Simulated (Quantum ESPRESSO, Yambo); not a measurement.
WS2 (Tungstenite), treated twice.

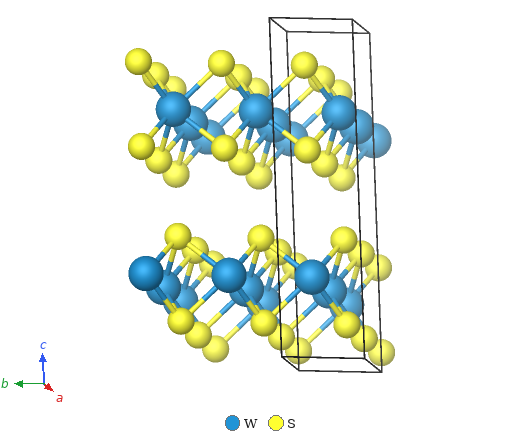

The structure (tungsten blue, sulfur yellow). 3×3×1 cells are drawn.

The database entry behind the starting cell differs from later determinations by our own check (an axis about 1.4 % long against later determinations), so it need not match the best structure at ambient conditions.

It takes space group P6_3/mmc (No. 194, hexagonal). Conventional cell: a = 3.180 Å, b = 3.180 Å, c = 12.500 Å, α = 90.00°, β = 90.00°, γ = 120.00°. Nearest to W lie 6 S at 2.41 Å. Nearest to S lie 3 W at 2.41 Å. Farther neighbours and most contacts between anions are not listed.

```xyz
6
Lattice="3.1800 0.0000 0.0000 -1.5900 2.7540 0.0000 0.0000 0.0000 12.5000" Properties=species:S:1:pos:R:3 pbc="T T T"
W     0.0000    1.8360    3.1250
W     1.5900    0.9180    9.3750
S     0.0000    1.8360    7.8125
S     1.5900    0.9180    1.5625
S     0.0000    1.8360   10.9375
S     1.5900    0.9180    4.6875
```

The cell and positions come from the Crystallography Open Database and are kept as given unless a step says otherwise. Spin-orbit coupling is left out unless a run names it.

The first (Yambo, G0W0 on PBE, norm-conserving files, 6×6×2 mesh, 101 bands, screening to 74.8 eV, Godby-Needs plasmon pole) moved the gap on the mesh from 1.05 eV to 1.40 eV.

**Question.** What gap does the second give (Yambo, evGW0 on PBE, norm-conserving files, 6×6×2 mesh, 101 bands, screening to 74.8 eV, Godby-Needs plasmon pole, carried to self-consistency)?

1.46 eV, that is +0.06 eV from the first. Updating the levels in G widens the gap a little.

The many-body steps are scalar-relativistic: spin-orbit coupling is not in them.

Wall times in the study that this comes from, which may hold more runs than are used here (PBE, WS2, 6 atoms, k-mesh 6×6×2, cutoff 62 Ry), on shared hosts:

| program | run | bands | hardware | wall time |
| --- | --- | --- | --- | --- |
| Quantum ESPRESSO's pw.x | SCF | – | 8 MPI ranks of AMD EPYC 7R43 (Zen 3) | 20 s |
| Quantum ESPRESSO's pw.x | states at fixed density | 101 | 8 MPI ranks of AMD EPYC 7R43 (Zen 3) | 16 s |

Each time is that of one step. Some steps read the files of earlier runs, which need not all be listed here.

[Paths, hosts, dates, memory and timing lines, banners, echoed tables and standing remarks are left out of the program output.]

[Logs are printed without paths, hosts, clocks, repeated set-up lines and the standing remarks that a program may print on its own settings, such as how far it seeks lower states.]

[Runs of the session that timed out or met a known fault of the program may be left out.]

[Hosts, paths, dates, database ids (printed as entryN), source tags and the programs' standing remarks are cut or masked in the printed files.]

[This study's Quantum ESPRESSO runs used version 7.5.]
